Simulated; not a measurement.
# Run report: WSi2, geometry relaxation

- system: WSi2 (I4/mmm, 3 atoms in the cell)
- method: DFT PBE, scalar-relativistic, plane waves, PAW, no spin polarisation

The structure derives from an entry of the Crystallography Open Database. Figures and captions count atoms from 1; the log counts them from 0 in places.

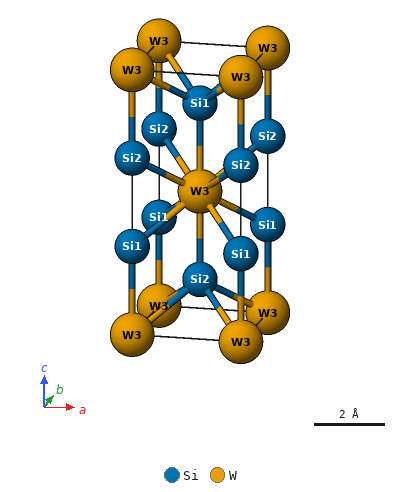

**Figure 1.** The structure as given in the input (ball-and-stick view of the cell 2 times as large as that of the calculation, set on its symmetry axes, seen slightly off an axis; atoms are numbered from 1 in the order of the input).

Input file:
```yaml
crystal:
  lattice:
    - [-1.6060005352, 1.6060005352, 3.940001313]
    - [1.6060005352, -1.6060005352, 3.940001313]
    - [1.6060005352, 1.6060005352, -3.940001313]
  atoms:
    - { symbol: Si, position: [0.333, 0.333, 0.0] }
    - { symbol: Si, position: [0.667, 0.667, 0.0] }
    - { symbol: W, position: [0.0, 0.0, 0.0] }
basis:
  ecutwfc: 420
  ecutrho_ratio: 4
kpoints:
  mp_grid: { grid: [14, 14, 14] }
hamiltonian:
  xc: pbe
scf:
  occupations: { method: gaussian, width: 0.05 }
output:
  forces: true
  stress: true
  eigenvalues: true
relax:
  f_tol: 0.02
  max_steps: 40
  cell: { stress_tol: 0.2, fix: [volume] }
```

Machine: 4 threads of Arm Neoverse V1, 24 GiB of memory available, shared host.

Launch command:
```bash
dft run input.yaml --threads 4 --pin off --max-ram 9216MiB --backend cpu --events-out ev --progress --plain --runs-dir out
```

Log:
```
basis.fft_grid_basis auto: the FFT boxes are laid along the combinations [[1, 0, 1], [0, 1, 1], [0, 0, 1]] of the cell's own vectors, 3.212, 3.212 and 4.548 Å long. The dense box has 24×24×32 points. Along the cell's own vectors, as sized, it would have 32×32×32, 1.78 times as many. Of the 16 symmetry operations that the crystal satisfies within crystal.symmetry.tolerance (time reversal apart; of a slab, those that keep its plane) the dense box along the cell's own vectors carries 16, and the one as laid loses 12 of those. basis.fft_grid_basis: typed keeps the cell's own vectors: state it where this run's energies or levels are differenced outside the engine with another run's, or held beside a run that keeps those vectors.
Engine: dft, aarch64-unknown-linux-gnu
Pseudopotentials: kind: paw
Pseudopotential: Si, paw, valence charge 4, recommended cutoff 420 eV (normal), Si.paw
Pseudopotential: W, paw, valence charge 14, recommended cutoff 420 eV (normal), W.paw
Functional definition: PBE
  parameter kappa = 0.804
  parameter beta = 0.06672455060314922
  exchange = pbe_x(kappa = kappa, mu = beta*pi^2/3)
  correlation = pbe_c(beta = beta)
Crystal: 3 atoms, lattice volume = 40.649 Å³
Basis set: ecut = 420 eV, 793 PW (Γ), FFT grids on a1+a3, a2+a3, a3, exchange–correlation on 48×48×64 points (8 copies of the dense FFT grid, shifted against one another)
Bands: 15, of which v1, the nominal top of the filled ones, is band 11 counted from 1 (10 counted from 0)
Symmetry: 16 space group operations
Space group: I4/mmm (ITA 139), of the structure as read, at distance tolerance 3.4e-5 Å
k-points: 244 of 2744
Non-local potential: Si, projectors of the file, l = 0: 2, l = 1: 2, l = 2: 2
Non-local potential: W, projectors of the file, l = 0: 3, l = 1: 2, l = 2: 2, l = 3: 1
PAW form: soft (Blöchl's): semilocal exchange-correlation on the pseudo side does not see the compensation charge
PAW one-centre angular grid: Si, 110 points (default); XC on 64 Gauss nodes
PAW one-centre angular grid: W, 590 points (default); XC on 64 Gauss nodes
Initial density: superposition of atomic densities (neutral atoms: chi_scale 0, normalization atom), corrected by the library's trained network
Initial wavefunctions: pseudopotential atomic-orbital guess
Functional: x = pbe(κ = 0.804, μ = 0.2195149727645171), c = pbe(β = 0.06672455060314922)
SCF iter   1: F=—  HF=-11657.453944 eV  |F-HF|=—  |Δ(HF+E_count)|=         —  Δρ=3.37e-3  dr2=2.02e-3  ethr=1.77e-3  ⟨swp⟩=5.4  Hψ=21431  notcnv=0
preconditioner: auto → Kerker (q_TF=auto, 2.463 Å⁻¹)  [metal: Δε(μ)=0.037 eV  Ē_g=8.079 eV  σ=0.050 eV  W_gap=0.36  n_scr=10 (ndim 8)  ℏωp=21.8 eV  f_vac=0.000  D(μ)=0.44/eV (n_scr^D=0)]
SCF iter   2: F=—  HF=-11657.454260 eV  |F-HF|=—  |Δ(HF+E_count)|=   3.16e-4  Δρ=1.93e-3  dr2=7.98e-4  ethr=9.17e-6  ⟨swp⟩=1.0  Hψ=5633  notcnv=0
SCF iter   3: F=—  HF=-11657.454362 eV  |F-HF|=—  |Δ(HF+E_count)|=   1.02e-4  Δρ=1.95e-4  dr2=1.95e-5  ethr=3.63e-6  ⟨swp⟩=2.4  Hψ=5134  notcnv=0
SCF iter   4: F=—  HF=-11657.454355 eV  |F-HF|=—  |Δ(HF+E_count)|=   6.96e-6  Δρ=8.26e-5  dr2=1.71e-6  ethr=8.86e-8  ⟨swp⟩=2.3  Hψ=5098  notcnv=0
iter 5 did not close the SCF: its close was put off for the readings that it lacked (scf_convergence_deferred on its scf_iter line)
SCF iter   5: F=-11657.454355 eV  HF=-11657.454355 eV  |F-HF|=5.36e-8  |Δ(HF+E_count)|=   1.15e-7  Δρ=1.28e-5  dr2=9.39e-8  ethr=7.77e-9  ⟨swp⟩=2.2  Hψ=5127  notcnv=0
SCF iter   6: F=-11657.454355 eV  HF=-11657.454355 eV  |F-HF|=1.39e-9  |Δ(HF+E_count)|=   1.10e-8  Δρ=2.60e-6  dr2=3.08e-9  ethr=4.27e-10  ⟨swp⟩=2.6  Hψ=12879  notcnv=0
SCF 1 converged in 6 iterations: F = -11657.454355 eV  dr2 = 3.08e-9
  greatest PAW one-centre occupation: 0.999 electrons in one spin orbital (limit 2), on the W atom at site 2 (counted from 0), in its partial waves of l = 0
relax step   1: F+E_penalty+E_count = -11657.45435479 eV  Δ(F+E_penalty+E_count) = +0.000e0 eV  max|allowed force component| = 2.322e-1 eV/Å  Δτ_max = 0.0000 Å  P = +1.668 GPa  Ω = 40.649 Å³  fix = [volume]  reactions: volume +1.668 GPa  (6 SCF iters, dr2 threshold 1.00e-7 eV, accepted)
Initial density: handed on by an earlier stage of this run
Initial wavefunctions: those handed on with the density
iter 1 solved again at ethr=1.84e-6 eV; its pass at ethr=3.10e-3 eV (dr2=4.04e-4 eV) is discarded
SCF iter   1: F=—  HF=-11657.458270 eV  |F-HF|=—  |Δ(HF+E_count)|=         —  Δρ=1.33e-3  dr2=5.41e-4  ethr=1.84e-6  ⟨swp⟩=2.2  Hψ=22704  notcnv=0
preconditioner: auto → Kerker (q_TF=auto, 2.463 Å⁻¹)  [metal: Δε(μ)=0.039 eV  Ē_g=8.088 eV  σ=0.050 eV  W_gap=0.39  n_scr=10 (ndim 8)  ℏωp=21.8 eV  f_vac=0.000  D(μ)=0.20/eV (n_scr^D=0)]
SCF iter   2: F=—  HF=-11657.458137 eV  |F-HF|=—  |Δ(HF+E_count)|=   1.32e-4  Δρ=7.23e-4  dr2=1.63e-4  ethr=1.84e-6  ⟨swp⟩=1.0  Hψ=3709  notcnv=0
SCF iter   3: F=—  HF=-11657.458072 eV  |F-HF|=—  |Δ(HF+E_count)|=   6.51e-5  Δρ=1.10e-4  dr2=5.98e-6  ethr=7.41e-7  ⟨swp⟩=2.2  Hψ=6045  notcnv=0
SCF iter   4: F=—  HF=-11657.458071 eV  |F-HF|=—  |Δ(HF+E_count)|=   1.66e-6  Δρ=3.10e-5  dr2=3.09e-7  ethr=2.72e-8  ⟨swp⟩=2.7  Hψ=5308  notcnv=0
SCF iter   5: F=-11657.458071 eV  HF=-11657.458071 eV  |F-HF|=1.68e-9  |Δ(HF+E_count)|=   6.85e-8  Δρ=4.96e-6  dr2=7.13e-9  ethr=1.36e-9  ⟨swp⟩=4.4  Hψ=12742  notcnv=0
SCF 2 converged in 5 iterations: F = -11657.458071 eV  dr2 = 7.13e-9
relax step   2: F+E_penalty+E_count = -11657.45807062 eV  Δ(F+E_penalty+E_count) = -3.716e-3 eV  max|allowed force component| = 2.345e-2 eV/Å  Δτ_max = 0.0105 Å  P = +2.081 GPa  Ω = 40.649 Å³  energy of the carried Pulay correction = +8.196e-18 eV  fix = [volume]  reactions: volume +2.081 GPa  (5 SCF iters, dr2 threshold 3.00e-7 eV, accepted)
iter 1 solved again at ethr=2.34e-7 eV; its pass at ethr=3.10e-3 eV (dr2=5.15e-5 eV) is discarded
SCF iter   1: F=—  HF=-11657.458679 eV  |F-HF|=—  |Δ(HF+E_count)|=         —  Δρ=4.21e-4  dr2=9.31e-5  ethr=2.34e-7  ⟨swp⟩=2.3  Hψ=21982  notcnv=0
eigensolver tolerance schedule calibrated: the retry pair's looser diagonalisation under-reported the residual by θ = 0.45 (0.11/decade); ethr = c·dr2/N_el runs at the constant in force after the calibration composes with the one it found (an armed cap, an earlier calibration), c = 8.5e-2
preconditioner: auto → Kerker (q_TF=auto, 2.463 Å⁻¹)  [metal: Δε(μ)=0.032 eV  Ē_g=8.086 eV  σ=0.050 eV  W_gap=0.33  n_scr=10 (ndim 8)  ℏωp=21.8 eV  f_vac=0.000  D(μ)=0.22/eV (n_scr^D=0)]
SCF iter   2: F=—  HF=-11657.458652 eV  |F-HF|=—  |Δ(HF+E_count)|=   2.67e-5  Δρ=2.41e-4  dr2=3.28e-5  ethr=2.34e-7  ⟨swp⟩=1.9  Hψ=4886  notcnv=0
SCF iter   3: F=—  HF=-11657.458639 eV  |F-HF|=—  |Δ(HF+E_count)|=   1.28e-5  Δρ=2.62e-5  dr2=4.19e-7  ethr=1.26e-7  ⟨swp⟩=2.3  Hψ=5574  notcnv=0
SCF iter   4: F=-11657.458639 eV  HF=-11657.458639 eV  |F-HF|=9.56e-9  |Δ(HF+E_count)|=   1.16e-7  Δρ=8.79e-6  dr2=2.36e-8  ethr=1.16e-9  ⟨swp⟩=5.5  Hψ=16094  notcnv=0
SCF 3 converged in 4 iterations: F = -11657.458639 eV  dr2 = 2.36e-8
relax step   3: F+E_penalty+E_count = -11657.45863907 eV  Δ(F+E_penalty+E_count) = -5.685e-4 eV  max|allowed force component| = 2.019e-2 eV/Å  Δτ_max = 0.0002 Å  P = +2.010 GPa  Ω = 40.649 Å³  energy of the carried Pulay correction = +4.098e-18 eV  fix = [volume]  reactions: volume +2.010 GPa  (4 SCF iters, dr2 threshold 3.00e-7 eV, accepted)
iter 1 solved again at ethr=2.92e-8 eV; its pass at ethr=3.10e-3 eV (dr2=6.42e-6 eV) is discarded
SCF iter   1: F=—  HF=-11657.458673 eV  |F-HF|=—  |Δ(HF+E_count)|=         —  Δρ=9.49e-5  dr2=8.03e-6  ethr=2.92e-8  ⟨swp⟩=2.0  Hψ=21890  notcnv=0
preconditioner: auto → Kerker (q_TF=auto, 2.463 Å⁻¹)  [metal: Δε(μ)=0.034 eV  Ē_g=8.087 eV  σ=0.050 eV  W_gap=0.35  n_scr=10 (ndim 8)  ℏωp=21.8 eV  f_vac=0.000  D(μ)=0.21/eV (n_scr^D=0)]
SCF iter   2: F=—  HF=-11657.458668 eV  |F-HF|=—  |Δ(HF+E_count)|=   5.47e-6  Δρ=5.53e-5  dr2=2.66e-6  ethr=2.92e-8  ⟨swp⟩=1.1  Hψ=3729  notcnv=0
SCF iter   3: F=—  HF=-11657.458667 eV  |F-HF|=—  |Δ(HF+E_count)|=   9.48e-7  Δρ=1.13e-5  dr2=1.37e-7  ethr=1.21e-8  ⟨swp⟩=2.1  Hψ=5008  notcnv=0
SCF iter   4: F=-11657.458667 eV  HF=-11657.458667 eV  |F-HF|=1.35e-9  |Δ(HF+E_count)|=   4.25e-8  Δρ=3.01e-6  dr2=3.16e-9  ethr=1.16e-10  ⟨swp⟩=5.0  Hψ=12450  notcnv=0
SCF 4 converged in 4 iterations: F = -11657.458667 eV  dr2 = 3.16e-9
relax step   4: F+E_penalty+E_count = -11657.45866658 eV  Δ(F+E_penalty+E_count) = -2.751e-5 eV  max|allowed force component| = 2.932e-3 eV/Å  Δτ_max = 0.0009 Å  P = +2.017 GPa  Ω = 40.649 Å³  energy of the carried Pulay correction = +4.098e-18 eV  fix = [volume]  reactions: volume +2.017 GPa  (4 SCF iters, dr2 threshold 2.55e-8 eV, accepted)
Initial wavefunctions: pseudopotential atomic-orbital guess (no wavefunctions were taken with the density)
iter 1 solved again at ethr=1.29e-8 eV; its pass at ethr=3.10e-3 eV (dr2=2.83e-6 eV) is discarded
SCF iter   1: F=—  HF=-11657.458674 eV  |F-HF|=—  |Δ(HF+E_count)|=         —  Δρ=8.68e-6  dr2=6.36e-9  ethr=1.29e-8  ⟨swp⟩=3.1  Hψ=32075  notcnv=0
preconditioner: auto → Kerker (q_TF=auto, 2.463 Å⁻¹)  [metal: Δε(μ)=0.034 eV  Ē_g=8.087 eV  σ=0.050 eV  W_gap=0.34  n_scr=10 (ndim 8)  ℏωp=21.8 eV  f_vac=0.000  D(μ)=0.21/eV (n_scr^D=0)]
SCF iter   2: F=—  HF=-11657.458669 eV  |F-HF|=—  |Δ(HF+E_count)|=   4.97e-6  Δρ=4.68e-6  dr2=2.14e-9  ethr=2.89e-11  ⟨swp⟩=2.1  Hψ=6001  notcnv=0
SCF iter   3: F=-11657.458669 eV  HF=-11657.458669 eV  |F-HF|=1.71e-10  |Δ(HF+E_count)|=   1.61e-9  Δρ=6.52e-7  dr2=2.55e-10  ethr=2.18e-12  ⟨swp⟩=3.3  Hψ=15517  notcnv=0
SCF 5 converged in 3 iterations: F = -11657.458669 eV  dr2 = 2.55e-10
relax step   5: F+E_penalty+E_count = -11657.45866886 eV  Δ(F+E_penalty+E_count) = -2.280e-6 eV  max|allowed force component| = 2.944e-3 eV/Å  Δτ_max = 0.0000 Å  P = +2.018 GPa  Ω = 40.649 Å³  fix = [volume]  reactions: volume +2.018 GPa  stress off target by 4.08e-3 GPa on what of the cell is left free  SCF on the basis re-selected at this cell (its energy is not comparable with the rows above)  (3 SCF iters)
```

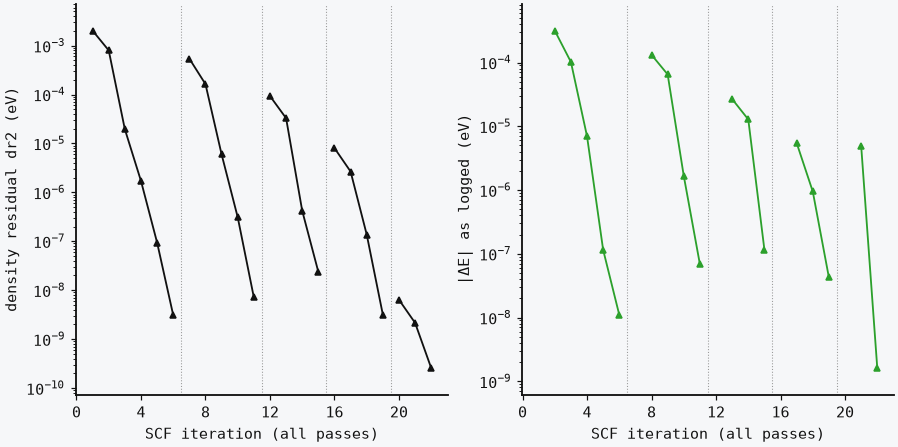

**Figure 2.** Convergence of the self-consistent field: density residual dr2 and size of the energy change against the SCF iteration. The dotted lines part the SCF passes of the relaxation: geometry steps, rejected trials and re-solves on a re-selected basis. The 5 passes take 3 to 6 iterations each, 22 in all.

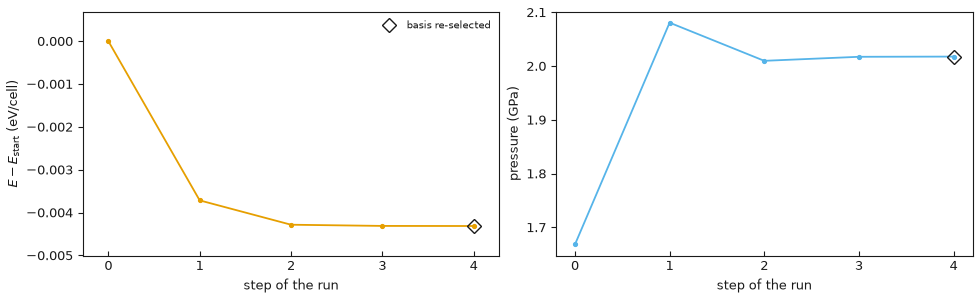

**Figure 3.** Progress of the relaxation, step by step (the first geometry is step 0 here and step 1 in the log). The largest moves relative to the cell, 0.012 Å, are those of Si1 and Si2. W stays in place. Among the contacts that change: Si1–W3 2.625 → 2.621 Å. The space group stays I4/mmm (No. 139). Over 3 geometry steps the energy falls by 4.3 meV per cell of the calculation. The largest force component goes from 0.23 to 0.0029 eV/Å. The pressure goes from 1.67 to 2.02 GPa. A last SCF at the same geometry on a re-selected plane-wave basis shifts the energy by next to nothing (0.0 meV per cell of the calculation). (Atoms are counted from 1 in the order of the input.)

```
basis re-selected at this cell: Δ(F+E_penalty+E_count) = -2.280e-6 eV, ΔP = +0.000 GPa vs the last step (what re-selecting the basis moved, of the pressure what is left beyond the Pulay correction that the steps carried, after the strain that the cell walked since its last selection, with what the two solves' SCF thresholds leave and, on support functions, any second-order correction that the steps lacked; it is no measure of the basis error at this ecutwfc). This SCF's stress stands 4.08e-3 GPa from its target on what of the cell is left free (relax.cell.stress_tol is 2.00e-1 GPa) and its largest allowed force component is 2.94e-3 eV/Å (relax.f_tol is 2.00e-2 eV/Å): within both
SCF converged after 3 iterations
Free energy (F): -11657.458669 eV
Harris-Foulkes:  -11657.458669 eV  (|F-HF|=1.71e-10)
Internal energy: -11657.458403 eV  (E = F + TS)
E sigma→0 (E₀):  -11657.458536 eV
Entropy (-TS):   -0.000266 eV (-0.089 meV/atom)
Fermi energy:    16.647166 eV
--- Per-component energies (eV) ---
  E_band       = -82.195585
  E_kinetic    = 541.043215
  E_local      = -949.902785  (includes V_loc(G=0)·N_el)
  E_nonlocal   = 50.615586
  E_hartree    = 372.568243
  E_xc         = -381.859988
  E_vxc        = -338.504001  (∫ρ·V_xc dr)
  E_paw        = -9588.322208  (= ΣΔE_a)
  E_vpaw       = -130.583609  (= ΣTr[D̂ρ^β])
  E_aug_tail   = -0.000066  (compensation charges beyond the density's cutoff)
  E_ewald      = -1701.600401
  E_smearing   = -0.000266  (= −TS)
  E_closure    = -0.000000  (closes the sum)
  Σ components = -11657.458669   (vs F -11657.458669, Δ=0.00e0)
--- Forces (eV/Å), atoms counted from 1 ---
  atom   1  Si    -0.00000000    -0.00000000     0.00294389
  atom   2  Si     0.00000000    -0.00000000    -0.00294389
  atom   3  W     -0.00000000     0.00000000     0.00000000
  max |Σ_I F_I| component: 8.33e-17 eV/Å
--- Stress (GPa, compression-positive) ---
        2.019628       0.000000       0.000000
        0.000000       2.019628       0.000000
       -0.000000       0.000000       2.013514
  P = ⅓ Tr σ = 2.0176 GPa (20.176 kbar)
--- Band table (eV; the first three rows and the last of 244) ---
  k-point 0: bands = ["-57.1425", "-21.4410", "-21.4167", "-21.4167", "2.6141", "9.8328", "12.8990", "13.3543", "13.8153", "13.8153", "17.2635", "19.3582", "19.5933", "19.7219", "19.7219"]
  k-point 1: bands = ["-57.1418", "-21.4390", "-21.4271", "-21.4258", "2.7788", "9.9824", "12.3987", "13.3902", "13.4025", "14.3373", "16.4695", "19.1380", "19.8432", "19.8723", "20.0665"]
  k-point 2: bands = ["-57.1398", "-21.4554", "-21.4513", "-21.4335", "3.2606", "10.3836", "11.7659", "12.5149", "13.5078", "14.8688", "14.9703", "19.0087", "20.1311", "20.1800", "20.7589"]
  k-point 243: bands = ["-57.1424", "-21.4577", "-21.4179", "-21.4179", "4.8637", "5.6663", "12.8389", "14.0783", "15.8055", "15.8055", "16.1508", "16.1508", "17.4393", "21.1205", "21.4749"]
--- Relaxed structure (4 steps of the walk, 4 accepted, 1 SCFs on fresh bases) ---
  F+E_penalty+E_count = -11657.45866886 eV   max|allowed force component| = 2.944e-3 eV/Å   (the final SCF, on the basis selected at the relaxed cell)
  cell:  # Å, volume = 40.6488 Å³
    - [-1.609484572331246, 1.609484572331246, 3.9229620028641317]
    - [1.609484572331246, -1.609484572331246, 3.9229620028641317]
    - [1.609484572331246, 1.609484572331246, -3.9229620028641317]
  atoms:
    - { symbol: Si, position: [0.33447251048454696, 0.33447251048454696, 6.123662676192624e-35] }
    - { symbol: Si, position: [0.6655274895154533, 0.6655274895154533, 9.180782034015346e-35] }
    - { symbol: W, position: [8.484658843810323e-20, 8.484658843810313e-20, -2.1079841856631714e-35] }
```

Trajectory as extended XYZ (Å, eV, eV/Å), 5 frames, from step=1 to step=5:
```
3
Lattice="-1.6060 1.6060 3.9400 1.6060 -1.6060 3.9400 1.6060 1.6060 -3.9400" Properties=species:S:1:pos:R:3:forces:R:3 step=1 energy=-11657.45435 pressure_GPa=1.67
Si    0.0000    0.0000    2.6240    0.0000   0.0000   0.2322
Si    0.0000    0.0000    5.2560    0.0000   0.0000  -0.2322
W     0.0000    0.0000    0.0000    0.0000   0.0000   0.0000
3
Lattice="-1.6116 1.6116 3.9126 1.6116 -1.6116 3.9126 1.6116 1.6116 -3.9126" Properties=species:S:1:pos:R:3:forces:R:3 step=2 energy=-11657.45807 pressure_GPa=2.08
Si    0.0000    0.0000    2.6162    0.0000   0.0000   0.0234
Si    0.0000    0.0000    5.2089    0.0000   0.0000  -0.0234
W     0.0000    0.0000    0.0000    0.0000   0.0000   0.0000
3
Lattice="-1.6097 1.6097 3.9217 1.6097 -1.6097 3.9217 1.6097 1.6097 -3.9217" Properties=species:S:1:pos:R:3:forces:R:3 step=3 energy=-11657.45864 pressure_GPa=2.01
Si    0.0000    0.0000    2.6226    0.0000   0.0000   0.0202
Si    0.0000    0.0000    5.2209    0.0000   0.0000  -0.0202
W     0.0000    0.0000    0.0000    0.0000   0.0000   0.0000
3
Lattice="-1.6095 1.6095 3.9230 1.6095 -1.6095 3.9230 1.6095 1.6095 -3.9230" Properties=species:S:1:pos:R:3:forces:R:3 step=4 energy=-11657.45867 pressure_GPa=2.02
Si    0.0000    0.0000    2.6242    0.0000   0.0000   0.0029
Si    0.0000    0.0000    5.2217    0.0000   0.0000  -0.0029
W     0.0000    0.0000    0.0000    0.0000   0.0000   0.0000
3
Lattice="-1.6095 1.6095 3.9230 1.6095 -1.6095 3.9230 1.6095 1.6095 -3.9230" Properties=species:S:1:pos:R:3:forces:R:3 step=5 energy=-11657.45867 pressure_GPa=2.02
Si    0.0000    0.0000    2.6242    0.0000   0.0000   0.0029
Si    0.0000    0.0000    5.2217    0.0000   0.0000  -0.0029
W     0.0000    0.0000    0.0000    0.0000   0.0000   0.0000
```

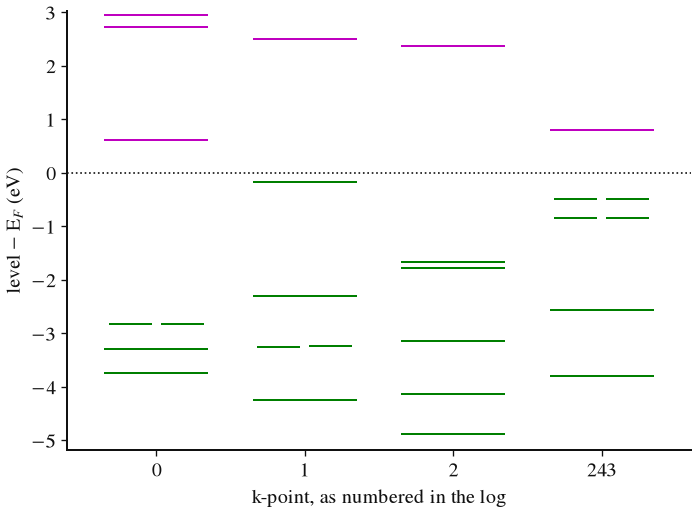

**Figure 4.** Kohn–Sham levels near the Fermi level (dotted) at the few k-points that the log prints; levels within 0.02 eV of each other stand side by side. The system is metallic on the full mesh.

Summary:

```json
{"quantity": "outcome", "value": "converged"}
{"quantity": "space group (tolerance 0.01 Å)", "value": "I4/mmm (139)"}
{"quantity": "electrons treated", "value": "22"}
{"quantity": "free energy", "value": "−11657.4587 eV"}
{"quantity": "Fermi energy", "value": "16.647 eV"}
{"quantity": "gap on the k-point mesh", "value": "none (metallic)"}
{"quantity": "pressure", "value": "2.02 GPa"}
{"quantity": "final volume", "value": "40.65 Å³"}
{"quantity": "largest force (length of the vector) at the end", "value": "0.003 eV/Å"}
{"quantity": "final cell", "value": "a = 4.535 Å, b = 4.535 Å, c = 4.535 Å, α = 138.43°, β = 138.43°, γ = 60.25°"}
{"quantity": "wall time", "value": "11 s (CPU time 42 s)"}
{"quantity": "peak memory", "value": "0.45 GiB"}
```

Remarks:

Spin–orbit coupling is left out, which matters for W.
